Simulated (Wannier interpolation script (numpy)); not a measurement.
# Spin Hall conductivity of SbAs

SbAs (space group R3m, No. 160), a = 4.065 Å and c = 11.150 Å. Bands with spin–orbit coupling from PBE in Quantum ESPRESSO were turned into Wannier functions on 4 × 4 × 4 k-points and interpolated to 92 × 92 × 92 for the sum, with Fermi occupations at 100 K. The component σ^z_xy gives the flow along x of spin along z when the field points along y; the unit is (ħ/e) S/cm, and numbers given in ħ/2e are twice as large. Here x lies along a and z along c.

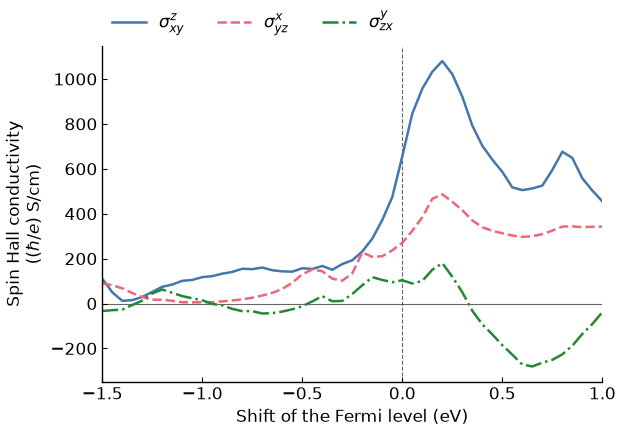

The component σ^z_xy of the neutral crystal, at zero shift, is 656 (ħ/e) S/cm. A shift by up to 0.1 eV either way takes it anywhere between 372 and 957 (ħ/e) S/cm. σ^z_xy keeps its sign over the range shown. σ^z_xy lies farthest from zero at +0.20 eV, with 1080 (ħ/e) S/cm. The unnamed code, with its own potentials, gives 584 (ħ/e) S/cm for the same cell (σ^z_xy), so the digits say more than the method can. Small kinks in the curve can come from the finite mesh. The other components shown are σ^x_yz = 270 and σ^y_zx = 104 (ħ/e) S/cm at the Fermi level, so the response depends on how spin and current lie to the crystal axes. The bands are held fixed while the Fermi level moves. Only the intrinsic part is computed, which comes from the bands of the perfect crystal; scattering at impurities adds to it in experiment.

Wall times in the study that this comes from, which may hold more runs than are used here (PBE, spin-orbit, SbAs, 2 atoms, cutoff 775.5 eV), on shared hosts:

| program | run | k-mesh | hardware | wall time |
| --- | --- | --- | --- | --- |
| Quantum ESPRESSO's pw.x | SCF | 6×6×6 | 2 MPI ranks of Arm Neoverse V2 | 61 s |
| Quantum ESPRESSO's pw.x | states at fixed density | 4×4×4 | 2 MPI ranks of Arm Neoverse V2 | 1.9 min |
| Wannier interpolation script | sums over meshes up to 92×92×92 | 4×4×4 | 2 threads of Arm Neoverse V2 | 39 s |

Each time is that of one step. Some steps read the files of earlier runs, which need not all be listed here.
